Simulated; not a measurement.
**YbB₆: density, localisation and related maps**

```xyz
7
Lattice="4.0880 0.0000 0.0000 0.0003 0.0092 -4.1192 0.1749 4.1663 0.0000" Properties=species:S:1:pos:R:3 pbc="T T T"
Yb    0.2406    4.1305   -0.0286
B     0.9321    2.0735   -2.0088
B     2.1595    0.8628   -2.1104
B     3.3543    2.0237   -2.1178
B     2.1120    3.3091   -2.0876
B     2.1798    1.9849   -3.3339
B     2.1232    2.0566   -0.8128
```

Space group P1; computed without spin polarisation; no Hubbard U on the f states and no spin–orbit coupling.

These are results of an electronic-structure code, DFT PBEsol, plane waves, PAW, not measurements.

Core electrons are frozen (PAW), and the valence fields are smoothed inside the atomic spheres.

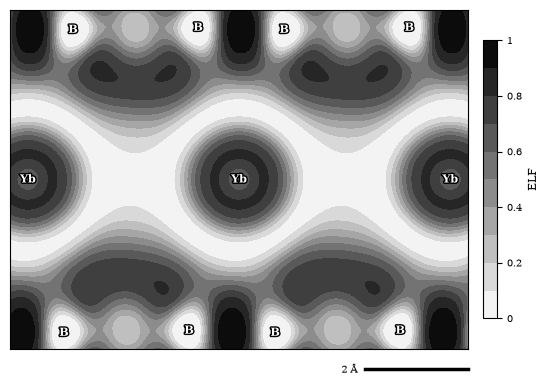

Figure 1. Electron localisation function on the (011̄) plane of the conventional cell.

Question: What do the fields say about this system?

Answer:
- Atoms in the plane: Yb and B.
- Atoms just off the plane (B, 0.9 Å away) can leave unmarked features too.
- B–B (1.67 Å): the ELF peaks at about 0.95 between the atoms.
- The features right at Yb lie inside the PAW spheres, where the map follows smoothed inner orbitals and isn't to be read closely.

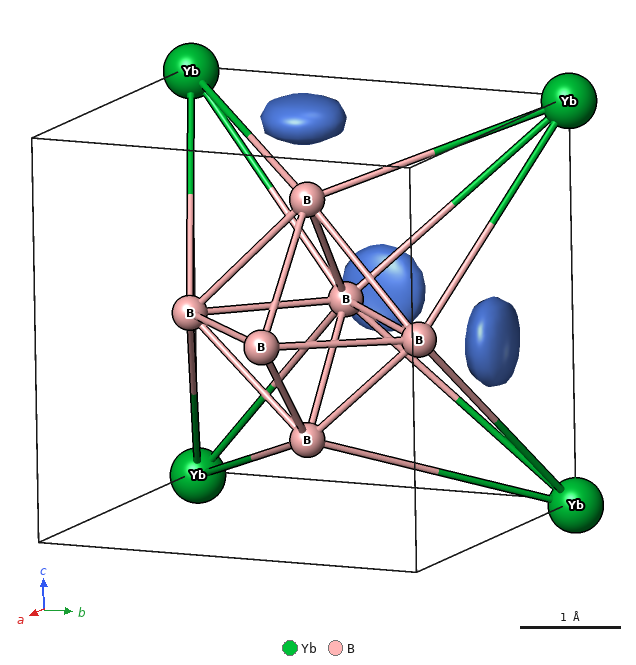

Figure 2. Isosurface of the ELF at 0.9 (blue), seen slightly off an axis. Core shells and regions of very low density are left out. Sticks mark near contacts.

Question: What do the ELF domains correspond to?

Answer: At this value the surface marks out three regions between bonded B–B atoms (shared pairs), counted in one cell of 7 atoms. Any copies at cell faces, edges or corners count once. Along the contacts the grid gives the following. B–B (1.60 Å): the ELF peaks at about 0.95 between the atoms. Yb–B (2.90 Å): the ELF peaks at about 0.55 in the valence shell of B, 0.8 Å from its nucleus, and drops to about 0.05 between the two atoms: no localised pair shows between them.

Time and hardware: the run behind this (7 atoms in its input) needed 8.4 s of wall time on one thread of Arm Neoverse V2. The host was shared with other jobs. The program was a development build.
